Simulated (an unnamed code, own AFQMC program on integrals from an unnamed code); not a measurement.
# H₂O₂ (triplet): AFQMC on the coupled-cluster ladder at scale of all distances = 1.497, cc-pVDZ, part 2 of 2

unnamed code, Gaussian basis, and an in-house AFQMC program on its integrals; all values are calculated; cc-pVDZ, frozen cores. The steps go on from the part before.

### 12 CCSD(T) on ROHF

in.yaml

```yaml
crystal:
  periodic: [false, false, false]
  atoms:
    - {symbol: O, position_ang: [0.000000, -0.171905, 1.399280]}
    - {symbol: O, position_ang: [0.000000, 0.171905, -1.399280]}
    - {symbol: H, position_ang: [0.000000, 1.274986, 1.509310]}
    - {symbol: H, position_ang: [0.000000, -1.274986, -1.509310]}
basis:
  gaussian: {orbitals: cc-pVDZ}
magnetization: {spin_polarized: false, initial_magnetization: 2}
correlation: {method: ccsd_t, electrons: outside_noble_gas, hamiltonian_folder: ham}
```

Started as:

```bash
$ dft run in.yaml --threads 1 --pin off --events-out ev --progress --plain --max-ram 1382MiB
```

Output (excerpt; [...] marks lines left out):

```text
Functional definition: HF
  name "HF"
  cite "Fock, Z. Phys. 61, 126 (1930) doi:10.1007/BF01340294"
  parent pbe
[...]
353 factors; integrals over basis functions are off by at most 1.0e-3 eV
[...]
mean field -4097.50193600 eV, -150.5804187613 hartree, gradient 2.9e-6 eV, S^2 2.000000; 21 other end points of the search recorded, 0 dependent functions left out
[...]
determinant -4097.50193600 eV, -150.5804187613 hartree, with singles and doubles -4107.94194952 eV, -150.9640821819 hartree
determinant -4097.49770705 eV, -150.5802633506 hartree, with singles and doubles -4107.92824646 eV, -150.9635786036 hartree
determinant -4097.47998664 eV, -150.5796121374 hartree, with singles and doubles -4107.89928857 eV, -150.9625144210 hartree
determinant -4097.39701448 eV, -150.5765629668 hartree, with singles and doubles -4107.82680441 eV, -150.9598506770 hartree
[...]
determinant -4097.39701448 eV, -150.5765629668 hartree, with singles and doubles -4107.83288272 eV, -150.9600740509 hartree
determinant -4097.49770705 eV, -150.5802633506 hartree, with singles and doubles -4107.92824591 eV, -150.9635785833 hartree
determinant -4097.49770705 eV, -150.5802633506 hartree, with singles and doubles -4107.93728582 eV, -150.9639107940 hartree
unrestricted determinant -4098.65612022 eV, -150.6228342493 hartree, S^2 2.8903
2 core orbitals not correlated: weight in the atoms' cores, before any rotation towards them, 1.000 or more for the frozen orbitals, at most 0.000 for the correlated occupied ones
reference -4097.50193600 eV, -150.5804187613 hartree; 8, 6 occupied and 28, 30 virtual orbitals, 353 factors
second order -9.11873110 eV of doubles, -0.15660159 eV of singles
cycle   1  -10.44798266 eV  change    9.4e-6 eV  update   3.4e-6
perturbative correction -0.21507000 eV, -0.0079036766 hartree
Total energy: -4108.16498865 eV, -150.9722787188 hartree
```

Run time: 10 s. Hardware: 1 thread of Intel Xeon Platinum 8375C at 2.90GHz (Ice Lake), shared host.

From the report: correlation -10.6631 eV; T1 0.026; largest double amplitude 0.11.

This run also writes the integrals to the folder ham.

### 13 CCSDT(Q) on ROHF

Edit in.yaml of step 12 so:

```diff
@@ -10,2 +10,2 @@
 magnetization: {spin_polarized: false, initial_magnetization: 2}
-correlation: {method: ccsd_t, electrons: outside_noble_gas, hamiltonian_folder: ham}
+correlation: {method: ccsdt_q, electrons: outside_noble_gas}
```

The command is unchanged.

Output (excerpt; [...] marks lines left out):

```text
Functional definition: HF
  name "HF"
  cite "Fock, Z. Phys. 61, 126 (1930) doi:10.1007/BF01340294"
  parent pbe
[...]
593 factors; integrals over basis functions are off by at most 2.4e-7 eV
[...]
mean field -4097.50199396 eV, -150.5804208915 hartree, gradient 2.7e-6 eV, S^2 2.000000; 21 other end points of the search recorded, 0 dependent functions left out
[...]
determinant -4097.50199396 eV, -150.5804208915 hartree, with singles and doubles -4107.94201867 eV, -150.9640847230 hartree
determinant -4097.49777471 eV, -150.5802658367 hartree, with singles and doubles -4107.92832387 eV, -150.9635814484 hartree
determinant -4097.48006573 eV, -150.5796150439 hartree, with singles and doubles -4107.89938145 eV, -150.9625178342 hartree
determinant -4097.39706195 eV, -150.5765647111 hartree, with singles and doubles -4107.82686320 eV, -150.9598528376 hartree
[...]
determinant -4097.39706195 eV, -150.5765647111 hartree, with singles and doubles -4107.83294147 eV, -150.9600762098 hartree
determinant -4097.49777471 eV, -150.5802658367 hartree, with singles and doubles -4107.92832331 eV, -150.9635814277 hartree
determinant -4097.49777471 eV, -150.5802658367 hartree, with singles and doubles -4107.93736343 eV, -150.9639136462 hartree
unrestricted determinant -4098.65618273 eV, -150.6228365465 hartree, S^2 2.8903
2 core orbitals not correlated: weight in the atoms' cores, before any rotation towards them, 1.000 or more for the frozen orbitals, at most 0.000 for the correlated occupied ones
reference -4097.50199396 eV, -150.5804208915 hartree; 8, 6 occupied and 28, 30 virtual orbitals, 593 factors
second order -9.11876893 eV of doubles, -0.15660082 eV of singles
cycle   1  -9.87710201 eV  change   -6.0e-1 eV  update   8.7e-2
[...]
cycle  49  -10.69901768 eV  change    1.1e-6 eV  update   1.7e-6
perturbative correction -0.03516131 eV, -0.0012921543 hartree
Total energy: -4108.23617295 eV, -150.9748946934 hartree
```

Wall time 56 s (1 thread of Intel Xeon Platinum 8375C at 2.90GHz (Ice Lake), shared host); peak memory 0.65 GiB.

From the report: correlation -10.7342 eV; T1 0.027; largest double amplitude 0.16.

### 14 Phaseless AFQMC, CISD trial on ROHF

It reads the integrals that the CCSD(T) run on this determinant wrote.

Started as:

```bash
$ afqmc ham --method phaseless --trial cisd --walkers 60 --populations 1 --least-time 40 --time-step 0.005 --steps-per-block 50 --equilibration-blocks 40 --max-blocks 300 --target-error 0.0009 --factor-cut 1e-05 --start spin_pure --seed 8083 --release-times 0.24,0.51,0.99,1.62,2.4 --release-step 0.03 --release-every 4 --taylor-order 6
```

Output:

```text
orbitals 36  electrons 8 6  factors 231 of 353
reference energy -150.58041876 Eh
CCSD correlation -0.38395620 Eh in 20 cycles, weight of the determinant in the CISD state 0.8363
energy of the start -150.964374 Eh
 block  time / (1/Eh)  mean weight  energy / Eh
     1     0.250  1.0051  -150.957304
     2     0.500  1.0001  -150.960896
     3     0.750  1.0030  -150.963308
     4     1.000  0.9965  -150.962563
     5     1.250  0.9992  -150.970556
     6     1.500  1.0015  -150.971127
     7     1.750  1.0006  -150.966092
     8     2.000  1.0023  -150.970839
     9     2.250  1.0007  -150.974295
    10     2.500  1.0017  -150.981303
    11     2.750  0.9986  -150.969024
    16     4.000  1.0003  -150.977618
    21     5.250  0.9998  -150.964275
    26     6.500  0.9968  -150.967315
    31     7.750  0.9982  -150.967412
    36     9.000  1.0039  -150.973944
    41    10.250  1.0000  -150.971435
    46    11.500  1.0019  -150.979523
    51    12.750  0.9997  -150.969163
    56    14.000  1.0044  -150.972612
    61    15.250  1.0043  -150.971867
    66    16.500  1.0014  -150.992779
    71    17.750  1.0015  -150.967825
    76    19.000  0.9998  -150.966519
    81    20.250  0.9965  -150.968445
    86    21.500  1.0002  -150.965305
    91    22.750  0.9995  -150.965869
    96    24.000  1.0011  -150.983345
   101    25.250  0.9988  -150.970046
   106    26.500  1.0048  -150.968015
   111    27.750  1.0024  -150.968369
   116    29.000  0.9959  -150.969121
   121    30.250  0.9974  -150.973956
   126    31.500  1.0010  -150.975865
   131    32.750  0.9968  -150.973137
   136    34.000  0.9992  -150.972650
   141    35.250  0.9999  -150.963186
   146    36.500  1.0034  -150.960749
   151    37.750  1.0001  -150.986072
   156    39.000  1.0039  -150.973920
   161    40.250  1.0033  -150.967954
   166    41.500  1.0028  -150.968397
   171    42.750  0.9994  -150.962015
   176    44.000  0.9994  -150.979349
   181    45.250  1.0029  -150.976103
   186    46.500  0.9958  -150.969004
   191    47.750  0.9948  -150.983100
   196    49.000  1.0005  -150.976564
blocks merged  error / Eh  count
     1  0.000663  160
     2  0.000737  80
     4  0.000889  40
     8  0.000857  20
    16  0.001070  10
released: time / (1/Eh)  energy / Eh  error  mean overlap
  0.24  -150.971299  0.001202  1.0130
  0.51  -150.972968  0.001520  1.0026
  0.99  -150.974082  0.001470  1.0112
  1.62  -150.974555  0.001724  0.9955
  2.40  -150.976041  0.003950  0.9302
energy -150.973005 +/- 0.000889 Eh
```

Energy -4108.1847 ± 0.0242 eV. Caveats: constraint bias not in the error.

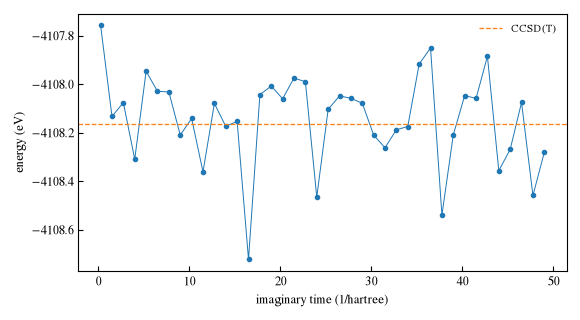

Block energies along the walk.

### 15 Phaseless AFQMC, single-determinant trial on ROHF

It reads the integrals that the CCSD(T) run on this determinant wrote.

Started as:

```bash
$ afqmc ham --method phaseless --trial hf --walkers 120 --populations 1 --least-time 40 --time-step 0.005 --steps-per-block 20 --equilibration-blocks 160 --max-blocks 600 --target-error 0.0027 --factor-cut 1e-05 --start spin_pure --seed 3030 --taylor-order 6
```

Output:

```text
orbitals 36  electrons 8 6  factors 231 of 353
reference energy -150.58041876 Eh
CCSD correlation -0.38395620 Eh in 20 cycles, weight of the determinant in the CISD state 0.8363
energy of the start -150.580422 Eh
 block  time / (1/Eh)  mean weight  energy / Eh
     1     0.100  1.0026  -150.698286
     2     0.200  1.0042  -150.770080
     3     0.300  1.0052  -150.825597
     4     0.400  1.0024  -150.856873
     5     0.500  1.0003  -150.898034
     6     0.600  1.0004  -150.885437
     7     0.700  0.9988  -150.886338
     8     0.800  1.0014  -150.899341
     9     0.900  0.9993  -150.901609
    10     1.000  1.0025  -150.909213
    20     2.000  0.9979  -150.952408
    39     3.900  0.9984  -150.996471
    58     5.800  0.9988  -150.949522
    77     7.700  1.0032  -151.011539
    96     9.600  1.0016  -150.948011
   115    11.500  0.9997  -151.001984
   134    13.400  1.0017  -150.955403
   153    15.300  0.9990  -151.008213
   172    17.200  1.0016  -150.924819
   191    19.100  1.0019  -150.951481
   210    21.000  0.9977  -151.020483
   229    22.900  1.0025  -151.008966
   248    24.800  0.9994  -150.969073
   267    26.700  0.9989  -150.971581
   286    28.600  1.0008  -151.004632
   305    30.500  0.9987  -150.982859
   324    32.400  0.9995  -150.898135
   343    34.300  0.9994  -150.921135
   362    36.200  1.0006  -150.974904
   381    38.100  0.9981  -150.935899
   400    40.000  1.0008  -150.951542
   419    41.900  1.0009  -150.954452
   438    43.800  0.9993  -150.938290
   457    45.700  1.0016  -150.952785
   476    47.600  1.0020  -150.896593
   495    49.500  0.9992  -151.006939
   514    51.400  1.0024  -151.020296
   533    53.300  0.9993  -150.949787
   552    55.200  0.9982  -151.043947
   571    57.100  1.0036  -150.967648
   590    59.000  1.0022  -150.938622
   609    60.900  0.9976  -150.955767
   628    62.800  1.0027  -150.916597
   647    64.700  0.9989  -150.955861
   666    66.600  0.9977  -150.945136
   685    68.500  1.0019  -150.939403
   704    70.400  1.0018  -150.934327
   723    72.300  1.0004  -150.964611
   742    74.200  0.9986  -150.912353
blocks merged  error / Eh  count
     1  0.001546  600
     2  0.002015  300
     4  0.002508  150
     8  0.003201  75
    16  0.003829  37
    32  0.004493  18
    64  0.004995  9
energy -150.960043 +/- 0.004493 Eh
```

Energy -4107.8320 ± 0.1223 eV. Caveats: constraint bias not in the error; error above the target.

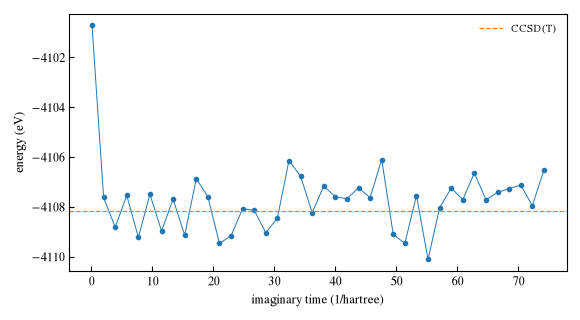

Block energies along the walk.

### 16 AFQMC on the ladder

On the UHF determinant, counted from CCSDT(Q) (a yardstick, not exact):

| level | energy (eV) | from CCSDT(Q) (kJ/mol) | statistical error (kJ/mol) |
| --- | --- | --- | --- |
| HF | -4098.6561 | +924.5 |  |
| MP2 | -4105.8469 | +230.7 |  |
| CCSD | -4107.9432 | +28.4 |  |
| CCSD(T) | -4108.1455 | +8.9 |  |
| CCSDT(Q) | -4108.2375 | 0.0 |  |
| Phaseless AFQMC, CISD trial, step 0.005, 60 walkers | -4108.1543 | +8.0 | 2.5 |
| Phaseless AFQMC, single-determinant trial, step 0.005, 120 walkers | -4108.0863 | +14.6 | 6.9 |

On the ROHF determinant, counted from CCSDT(Q) (a yardstick, not exact):

| level | energy (eV) | from CCSDT(Q) (kJ/mol) | statistical error (kJ/mol) |
| --- | --- | --- | --- |
| HF | -4097.5019 | +1035.7 |  |
| MP2 | -4106.7773 | +140.8 |  |
| CCSD | -4107.9499 | +27.6 |  |
| CCSD(T) | -4108.1650 | +6.9 |  |
| CCSDT(Q) | -4108.2362 | 0.0 |  |
| Phaseless AFQMC, CISD trial, step 0.005, 60 walkers | -4108.1847 | +5.0 | 2.3 |
| Phaseless AFQMC, single-determinant trial, step 0.005, 120 walkers | -4107.8320 | +39.0 | 11.8 |

The functionals' totals stand on their own zeros and serve differences with other points: PBE -4113.338 eV; r2SCAN -4115.573 eV; PBE0 -4113.033 eV; B3LYP -4117.598 eV; wB97M-V -4115.919 eV; B2PLYP -4113.848 eV.

### 17 Outcome

This closing draws on all 2 parts.

| quantity | value |
| --- | --- |
| CCSD(T) on UHF from CCSDT(Q) | +8.9 kJ/mol |
| Phaseless AFQMC, CISD trial on UHF from CCSDT(Q) | +8.0 ± 2.5 kJ/mol |
| Phaseless AFQMC, single-determinant trial on UHF from CCSDT(Q) | +14.6 ± 6.9 kJ/mol |
| CCSD(T) on ROHF from CCSDT(Q) | +6.9 kJ/mol |
| Phaseless AFQMC, CISD trial on ROHF from CCSDT(Q) | +5.0 ± 2.3 kJ/mol |
| Phaseless AFQMC, single-determinant trial on ROHF from CCSDT(Q) | +39.0 ± 11.8 kJ/mol |

**Reading.** On UHF the phaseless walk with the CISD trial lies +8.0 kJ/mol from CCSDT(Q), 3 times its error bar. On ROHF the phaseless walk with the CISD trial lies +5.0 kJ/mol from CCSDT(Q), within three error bars. Error bars are statistical and leave out the constraint, the time step and what remains of the start.
